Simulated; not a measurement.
# B2SiH (doublet): correlated methods under varied settings

What do other methods and options give for B2SiH (doublet) at this geometry, and how long do they take?

The runs use an electronic-structure code, Gaussian basis; the settings change from run to run.

26 further runs of the same task are left out: 13 that didn't finish, 13 set aside as unsound or not needed.

**1. The geometry**

The geometry is a PBE0/def2-TZVP stationary point (not a proven minimum) of the parent state, kept for this charge and spin.

4 atoms, charge 0, spin multiplicity 2.

Atoms are counted from 1 here; the program's logs count them from 0.

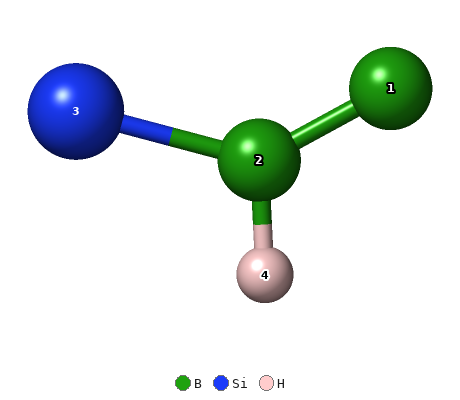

The structure; boron green, silicon blue, hydrogen pink; atoms are numbered from 1 in the order of the file.

**2. CCSD/6-31++G****

Contents of in.yaml:

```yaml
crystal:
  periodic: [false, false, false]
  atoms:
    - {symbol: B, position_ang: [0.000000, -0.380732, 2.150191]}
    - {symbol: B, position_ang: [0.000000, 0.405618, 0.780388]}
    - {symbol: Si, position_ang: [0.000000, -0.067455, -1.159082]}
    - {symbol: H, position_ang: [0.000000, 1.612658, 0.864045]}
basis:
  gaussian: {orbitals: "6-31++G**"}
magnetization: {spin_polarized: false, initial_magnetization: 1}
hamiltonian: {xc: {name: B3LYP}}
correlation: {method: ccsd, electrons: outside_noble_gas}
scf: {lower_state_search: off}
```

Run with:

```console
> dft run in.yaml --threads 1 --pin off --events-out ev --progress --plain --max-ram 2393MiB
```

Standard output, shortened:

```text
Functional definition: B3LYP
  name "B3LYP"
  cite "Stephens, Devlin, Chabalowski & Frisch, J. Phys. Chem. 98, 11623 (1994) doi:10.1021/j100096a001"
  cite "Becke, Phys. Rev. A 38, 3098 (1988) doi:10.1103/PhysRevA.38.3098"
  cite "Lee, Yang & Parr, Phys. Rev. B 37, 785 (1988) doi:10.1103/PhysRevB.37.785"
  cite "Vosko, Wilk & Nusair, Can. J. Phys. 58, 1200 (1980) doi:10.1139/p80-159"
[...]
577 factors; integrals over basis functions are off by at most 1.5e-3 eV
[...]
mean field -9240.24657049 eV, -339.5727982015 hartree, gradient 4.0e-6 eV, S^2 0.750000; 0 other end points of the search recorded, 0 dependent functions left out
7 core orbitals not correlated: weight in the atoms' cores, before any rotation towards them, 1.000 or more for the frozen orbitals, at most 0.000 for the correlated occupied ones
reference -9214.10229661 eV, -338.6120138575 hartree; 6, 5 occupied and 54, 55 virtual orbitals, 577 factors
second order -6.80050193 eV of doubles, -0.41439084 eV of singles
cycle   1  -6.92374183 eV  change    2.8e-1 eV  update   1.6e-1
[...]
cycle  18  -7.51291673 eV  change    1.1e-5 eV  update   1.0e-5
Total energy: -9221.61521334 eV, -338.8881084551 hartree
Checks for a lower state left out: stability, starts, cluster_reference, orbital_swaps, neighbouring_geometries, increment
```

It took 2.7 s on 1 thread of Arm Neoverse V2, shared host.

From the report: correlation -7.5129 eV; T1 0.042; largest double amplitude 0.17. The orbitals are Kohn-Sham ones, so correlation energy and T1 don't compare with those on Hartree-Fock orbitals.

**3. MP2 on ROHF/6-31G***

in.yaml, as its differences from that of step 2:

```diff
@@ -8,6 +8,5 @@
 basis:
-  gaussian: {orbitals: "6-31++G**"}
+  gaussian: {orbitals: "6-31G*"}
 magnetization: {spin_polarized: false, initial_magnetization: 1}
-hamiltonian: {xc: {name: B3LYP}}
-correlation: {method: ccsd, electrons: outside_noble_gas}
-scf: {lower_state_search: off}
+correlation: {method: mp2, electrons: valence}
+output: {forces: true}
```

Launched as before.

Standard output, shortened:

```text
Functional definition: HF
  name "HF"
  cite "Fock, Z. Phys. 61, 126 (1930) doi:10.1007/BF01340294"
  parent pbe
[...]
479 factors; integrals over basis functions are off by at most 9.8e-4 eV
[...]
mean field -9214.53604462 eV, -338.6279538028 hartree, gradient 2.3e-6 eV, S^2 0.750000; 12 other end points of the search recorded, 0 dependent functions left out
[...]
unrestricted determinant -9215.57952134 eV, -338.6663008653 hartree, S^2 1.7101
7 core orbitals not correlated: weight in the atoms' cores, before any rotation towards them, 1.000 or more for the frozen orbitals, at most 0.000 for the correlated occupied ones
reference -9214.53604462 eV, -338.6279538028 hartree; 6, 5 occupied and 38, 39 virtual orbitals, 479 factors
second order -5.81558470 eV of doubles, -0.04017593 eV of singles
[...]
Total energy: -9220.39180525 eV, -338.8431490369 hartree
Atom 0 at     0.000000    -0.380732     2.150191 Å, force     0.000000     0.074157    -0.815786 eV/Å
Atom 1 at     0.000000     0.405618     0.780388 Å, force    -0.000000    -0.277666    -1.154631 eV/Å
Atom 2 at     0.000000    -0.067455    -1.159082 Å, force    -0.000000     0.251059     2.029140 eV/Å
Atom 3 at     0.000000     1.612658     0.864045 Å, force    -0.000000    -0.047550    -0.058723 eV/Å
Dipole moment:     0.000000    -0.102163     0.043009 e Å
```

It took 1.7 s on 1 thread of Arm Neoverse V2, shared host.

**4. CISD/cc-pVDZ**

in.yaml, as its differences from that of step 3:

```diff
@@ -8,5 +8,5 @@
 basis:
-  gaussian: {orbitals: "6-31G*"}
+  gaussian: {orbitals: cc-pVDZ}
 magnetization: {spin_polarized: false, initial_magnetization: 1}
-correlation: {method: mp2, electrons: valence}
-output: {forces: true}
+correlation: {active_space: {ras: {orbitals: [5, 1, 38], electrons: 11, max_holes: 2, max_particles: 2}, fixed_orbitals: true}}
+accuracy: high
```

Same command.

Standard output, shortened:

```text
Functional definition: HF
  name "HF"
  cite "Fock, Z. Phys. 61, 126 (1930) doi:10.1007/BF01340294"
  parent pbe
[...]
1103 factors; integrals over basis functions are off by at most 3.6e-9 eV
[...]
mean field -9215.25339942 eV, -338.6543161058 hartree, gradient 2.6e-8 eV, S^2 0.750000; 12 other end points of the search recorded, 0 dependent functions left out
reference -9215.25339942 eV, -338.6543161058 hartree; 13, 12 occupied and 38, 39 virtual orbitals, 1103 factors
state -9221.56742711 eV, -338.8863523433 hartree
Total energy: -9221.56742711 eV, -338.8863523433 hartree
```

Run time: 4.7 s. Hardware: 1 thread of Arm Neoverse V2, shared host.

From the report: 49,580 determinants.

**5. CCSD on ROHF/cc-pVDZ**

in.yaml, as its differences from that of step 4:

```diff
@@ -10,3 +10,4 @@
 magnetization: {spin_polarized: false, initial_magnetization: 1}
-correlation: {active_space: {ras: {orbitals: [5, 1, 38], electrons: 11, max_holes: 2, max_particles: 2}, fixed_orbitals: true}}
+correlation: {method: ccsd, electrons: all}
 accuracy: high
+scf: {omitted_lower_state_checks: [cluster_reference]}
```

Launched as before.

Standard output, shortened:

```text
Functional definition: HF
  name "HF"
  cite "Fock, Z. Phys. 61, 126 (1930) doi:10.1007/BF01340294"
  parent pbe
[...]
1103 factors; integrals over basis functions are off by at most 3.6e-9 eV
[...]
mean field -9215.25339942 eV, -338.6543161058 hartree, gradient 2.6e-8 eV, S^2 0.750000; 12 other end points of the search recorded, 0 dependent functions left out
reference -9215.25339942 eV, -338.6543161058 hartree; 13, 12 occupied and 38, 39 virtual orbitals, 1103 factors
second order -6.32823442 eV of doubles, -0.03977480 eV of singles
cycle   1  -6.87050106 eV  change   -5.0e-1 eV  update   1.2e-1
[...]
cycle  40  -7.40880802 eV  change  -7.5e-10 eV  update   2.5e-9
Total energy: -9222.66220745 eV, -338.9265847787 hartree
Checks for a lower state left out: cluster_reference
```

Wall time 10 s (1 thread of Arm Neoverse V2, shared host); peak memory 0.26 GiB.

From the report: correlation -7.4088 eV; T1 0.037; largest double amplitude 0.19.

**6. HF/cc-pVDZ**

in.yaml, as its differences from that of step 5:

```diff
@@ -8,6 +8,7 @@
 basis:
-  gaussian: {orbitals: cc-pVDZ}
+  gaussian: {orbitals: cc-pVDZ, fitting: {mean_field: def2-universal-jkfit}}
 magnetization: {spin_polarized: false, initial_magnetization: 1}
-correlation: {method: ccsd, electrons: all}
+hamiltonian: {xc: hf}
 accuracy: high
-scf: {omitted_lower_state_checks: [cluster_reference]}
+scf: {lower_state_search: full}
+output: {forces: true, orbitals: {seedname: orbitals}}
```

The command is unchanged.

Standard output, shortened:

```text
Functional definition: HF
  name "HF"
  cite "Fock, Z. Phys. 61, 126 (1930) doi:10.1007/BF01340294"
  parent pbe
[...]
296 factors; integrals over basis functions are off by at most 2.8e-1 eV
[...]
mean field -9215.25331312 eV, -338.6543129340 hartree, gradient 9.7e-8 eV, S^2 0.750000; 8 other end points of the search recorded, 0 dependent functions left out
[...]
reference -9215.25331312 eV, -338.6543129340 hartree; 13, 12 occupied and 38, 39 virtual orbitals, 296 factors
Total energy: -9215.25331312 eV, -338.6543129340 hartree
Atom 0 at     0.000000    -0.380732     2.150191 Å, force    -0.000000    -0.147370    -0.513172 eV/Å
Atom 1 at     0.000000     0.405618     0.780388 Å, force     0.000000    -0.214804    -1.898592 eV/Å
Atom 2 at     0.000000    -0.067455    -1.159082 Å, force    -0.000000     0.214791     2.333620 eV/Å
Atom 3 at     0.000000     1.612658     0.864045 Å, force    -0.000000     0.147383     0.078143 eV/Å
Dipole moment:    -0.000000    -0.217150     0.007726 e Å
```

It took 1.3 s on 1 thread of Arm Neoverse V2, shared host.

**7. BCCD on ROHF/def2-SVP**

Contents of in.yaml:

```yaml
crystal:
  periodic: [false, false, false]
  atoms:
    - {symbol: B, position_ang: [0.000000, -0.380732, 2.150191]}
    - {symbol: B, position_ang: [0.000000, 0.405618, 0.780388]}
    - {symbol: Si, position_ang: [0.000000, -0.067455, -1.159082]}
    - {symbol: H, position_ang: [0.000000, 1.612658, 0.864045]}
basis:
  gaussian: {orbitals: def2-SVP, fitting: {mean_field: def2-universal-jkfit}}
magnetization: {spin_polarized: false, initial_magnetization: 1}
correlation: {method: bccd, electrons: outside_noble_gas}
```

Same command.

Standard output, shortened:

```text
Functional definition: HF
  name "HF"
  cite "Fock, Z. Phys. 61, 126 (1930) doi:10.1007/BF01340294"
  parent pbe
[...]
296 factors; integrals over basis functions are off by at most 2.8e-1 eV
[...]
mean field -9211.44162042 eV, -338.5142358110 hartree, gradient 2.3e-6 eV, S^2 0.750000; 13 other end points of the search recorded, 0 dependent functions left out
[...]
determinant -9211.44162042 eV, -338.5142358110 hartree, with singles and doubles -9218.53282156 eV, -338.7748326462 hartree
determinant -9211.13748573 eV, -338.5030590672 hartree, with singles and doubles -9217.86711664 eV, -338.7503684416 hartree
determinant -9209.96122170 eV, -338.4598321615 hartree, with singles and doubles -9216.45167251 eV, -338.6983518294 hartree
determinant -9208.67327755 eV, -338.4125010871 hartree, with singles and doubles -9216.15580220 eV, -338.6874787962 hartree
determinant -9208.11337180 eV, -338.3919249303 hartree, with singles and doubles -9215.55355786 eV, -338.6653467249 hartree
determinant -9208.02255962 eV, -338.3885876443 hartree, with singles and doubles -9215.21345782 eV, -338.6528482788 hartree
unrestricted determinant -9212.42549680 eV, -338.5503926010 hartree, S^2 1.7183
7 core orbitals not correlated: weight in the atoms' cores, before any rotation towards them, 1.000 or more for the frozen orbitals, at most 0.000 for the correlated occupied ones
reference -9211.44162042 eV, -338.5142358110 hartree; 6, 5 occupied and 38, 39 virtual orbitals, 296 factors
second order -6.01700137 eV of doubles, -0.03795956 eV of singles
cycle   1  -7.05670762 eV  change    3.4e-2 eV  update   2.9e-2
[...]
cycle  19  -7.13200084 eV  change    2.6e-6 eV  update   1.3e-5
Total energy: -9218.57362126 eV, -338.7763320077 hartree
```

It took 7.5 s on 1 thread of Arm Neoverse V2, shared host.

From the report: correlation -7.1320 eV; largest double amplitude 0.15.

**8. BCCD(T) on UHF/6-31G***

Contents of in.yaml:

```yaml
crystal:
  periodic: [false, false, false]
  atoms:
    - {symbol: B, position_ang: [0.000000, -0.380732, 2.150191]}
    - {symbol: B, position_ang: [0.000000, 0.405618, 0.780388]}
    - {symbol: Si, position_ang: [0.000000, -0.067455, -1.159082]}
    - {symbol: H, position_ang: [0.000000, 1.612658, 0.864045]}
basis:
  gaussian: {orbitals: "6-31G*"}
magnetization: {spin_polarized: true, initial_magnetization: 1}
correlation: {method: bccd_t, electrons: outside_noble_gas, diis_vectors: 4}
```

Launched as before.

Standard output, shortened:

```text
Functional definition: HF
  name "HF"
  cite "Fock, Z. Phys. 61, 126 (1930) doi:10.1007/BF01340294"
  parent pbe
[...]
479 factors; integrals over basis functions are off by at most 9.8e-4 eV
[...]
mean field -9215.57952135 eV, -338.6663008655 hartree, gradient 4.0e-6 eV, S^2 1.710051; 46 other end points of the search recorded, 0 dependent functions left out
determinant -9215.57952135 eV, -338.6663008655 hartree, with singles and doubles -9221.44789381 eV, -338.8819595755 hartree
determinant -9215.05136139 eV, -338.6468913449 hartree, with singles and doubles -9221.07722080 eV, -338.8683375938 hartree
determinant -9215.04988729 eV, -338.6468371727 hartree, with singles and doubles -9221.21772776 eV, -338.8735011291 hartree
determinant -9214.86842627 eV, -338.6401686032 hartree, with singles and doubles -9220.59852694 eV, -338.8507459188 hartree
[...]
determinant -9215.57952135 eV, -338.6663008655 hartree, with singles and doubles -9221.49471746 eV, -338.8836803131 hartree
determinant -9215.05136139 eV, -338.6468913449 hartree, with singles and doubles -9221.22398333 eV, -338.8737310172 hartree
determinant -9215.04988729 eV, -338.6468371727 hartree, with singles and doubles -9221.31244331 eV, -338.8769818618 hartree
7 core orbitals not correlated: weight in the atoms' cores, before any rotation towards them, 1.000 or more for the frozen orbitals, at most 0.000 for the correlated occupied ones
reference -9215.57952135 eV, -338.6663008655 hartree; 6, 5 occupied and 38, 39 virtual orbitals, 479 factors
second order -4.58335418 eV of doubles, -0.00000000 eV of singles
cycle   1  -5.90871083 eV  change    6.5e-3 eV  update   5.3e-2
[...]
cycle  24  -5.86128771 eV  change    2.7e-6 eV  update   5.4e-6
perturbative correction -0.43953648 eV, -0.0161526676 hartree
Total energy: -9221.88034553 eV, -338.8978518833 hartree
```

Run time: 24 s. Hardware: 1 thread of Arm Neoverse V2, shared host.

From the report: ⟨S²⟩ of the determinant 1.710 (pure doublet: 0.75); correlation -6.3008 eV; largest double amplitude 0.15. The determinant is far from a pure spin state, so its energy mixes those of several spin states (harmless only where they are near-degenerate, as at dissociation).

**9. HF/cc-pVDZ**

in.yaml, as its differences from that of step 8:

```diff
@@ -8,4 +8,6 @@
 basis:
-  gaussian: {orbitals: "6-31G*"}
-magnetization: {spin_polarized: true, initial_magnetization: 1}
-correlation: {method: bccd_t, electrons: outside_noble_gas, diis_vectors: 4}
+  gaussian: {orbitals: cc-pVDZ}
+magnetization: {spin_polarized: false, initial_magnetization: 1}
+hamiltonian: {xc: hf}
+accuracy: high
+output: {orbitals: {seedname: orbitals}}
```

Launched as before.

Standard output, shortened:

```text
Functional definition: HF
  name "HF"
  cite "Fock, Z. Phys. 61, 126 (1930) doi:10.1007/BF01340294"
  parent pbe
[...]
1103 factors; integrals over basis functions are off by at most 3.6e-9 eV
[...]
mean field -9215.25339942 eV, -338.6543161058 hartree, gradient 2.6e-8 eV, S^2 0.750000; 1 other end points of the search recorded, 0 dependent functions left out
reference -9215.25339942 eV, -338.6543161058 hartree; 13, 12 occupied and 38, 39 virtual orbitals, 1103 factors
Total energy: -9215.25339942 eV, -338.6543161058 hartree
```

It took 1.4 s on 1 thread of Arm Neoverse V2, shared host.

**10. CCSDTQ on UHF/STO-3G**

in.yaml, as its differences from that of step 9:

```diff
@@ -8,6 +8,4 @@
 basis:
-  gaussian: {orbitals: cc-pVDZ}
-magnetization: {spin_polarized: false, initial_magnetization: 1}
-hamiltonian: {xc: hf}
-accuracy: high
-output: {orbitals: {seedname: orbitals}}
+  gaussian: {orbitals: STO-3G}
+magnetization: {spin_polarized: true, initial_magnetization: 1}
+correlation: {method: ccsdtq, electrons: valence}
```

Launched as before.

Standard output, shortened:

```text
Functional definition: HF
  name "HF"
  cite "Fock, Z. Phys. 61, 126 (1930) doi:10.1007/BF01340294"
  parent pbe
[...]
343 factors; integrals over basis functions are off by at most 3.9e-8 eV
[...]
mean field -9106.79069391 eV, -334.6683851968 hartree, gradient 2.4e-6 eV, S^2 1.666500; 29 other end points of the search recorded, 0 dependent functions left out
determinant -9106.79069391 eV, -334.6683851968 hartree, with singles and doubles -9109.91081611 eV, -334.7830475729 hartree
determinant -9106.14526266 eV, -334.6446660359 hartree, with singles and doubles -9109.24459816 eV, -334.7585645147 hartree
determinant -9106.06819232 eV, -334.6418337530 hartree, with singles and doubles -9108.93945926 eV, -334.7473508670 hartree
determinant -9105.86056821 eV, -334.6342037077 hartree, with singles and doubles -9109.55854318 eV, -334.7701017814 hartree
[...]
determinant -9103.30618290 eV, -334.5403317791 hartree, with singles and doubles -9107.33283129 eV, -334.6883083779 hartree
determinant -9106.79069391 eV, -334.6683851968 hartree, with singles and doubles -9109.99584975 eV, -334.7861725014 hartree
determinant -9105.86056821 eV, -334.6342037077 hartree, with singles and doubles -9109.78768523 eV, -334.7785225962 hartree
determinant -9105.09296278 eV, -334.6059947285 hartree, with singles and doubles -9109.75327529 eV, -334.7772580545 hartree
7 core orbitals not correlated: weight in the atoms' cores, before any rotation towards them, 1.000 or more for the frozen orbitals, at most 0.000 for the correlated occupied ones
reference -9106.79069391 eV, -334.6683851968 hartree; 6, 5 occupied and 7, 8 virtual orbitals, 343 factors
second order -2.01372358 eV of doubles, -0.00000000 eV of singles
cycle   1  -2.50060677 eV  change   -4.9e-1 eV  update   1.0e-1
[...]
cycle  49  -3.49736232 eV  change    8.7e-7 eV  update   1.3e-6
Total energy: -9110.28805623 eV, -334.7969108915 hartree
```

It took 40 s on 1 thread of Arm Neoverse V2, shared host; peak memory 0.4 GiB.

From the report: ⟨S²⟩ of the determinant 1.666 (pure doublet: 0.75); correlation -3.4974 eV; T1 0.102; largest double amplitude 0.35. The determinant is far from a pure spin state, so its energy mixes those of several spin states (harmless only where they are near-degenerate, as at dissociation).

**11. All runs side by side**

| level | correlated | functions | energy (eV) | time |
| --- | --- | --- | --- | --- |
| CCSD/6-31++G** (on B3LYP orbitals) | outside noble gas | 67 | -9221.6152 | 2.7 s |
| MP2 on ROHF/6-31G* | valence | 51 | -9220.3918 | 1.7 s |
| CISD/cc-pVDZ | outside noble gas | 51 | -9221.5674 | 4.7 s |
| CCSD on ROHF/cc-pVDZ | all | 51 | -9222.6622 | 10 s |
| HF/cc-pVDZ |  | 51 | -9215.2533 | 1.3 s |
| BCCD on ROHF/def2-SVP | outside noble gas | 51 | -9218.5736 | 7.5 s |
| BCCD(T) on UHF/6-31G* | outside noble gas | 51 | -9221.8803 | 24 s |
| HF/cc-pVDZ |  | 51 | -9215.2534 | 1.4 s |
| CCSDTQ on UHF/STO-3G | valence | 20 | -9110.2881 | 40 s |

**12. What came out**

```
quantity                       value
    runs                           9
quickest           HF/cc-pVDZ, 1.3 s
 slowest  CCSDTQ on UHF/STO-3G, 40 s
```

What this shows: Total energies in different bases, with other cores or another treatment of relativity can't be set against each other. CCSDTQ on UHF/STO-3G took 31 times as long as HF/cc-pVDZ; the jobs differ in more than the method.
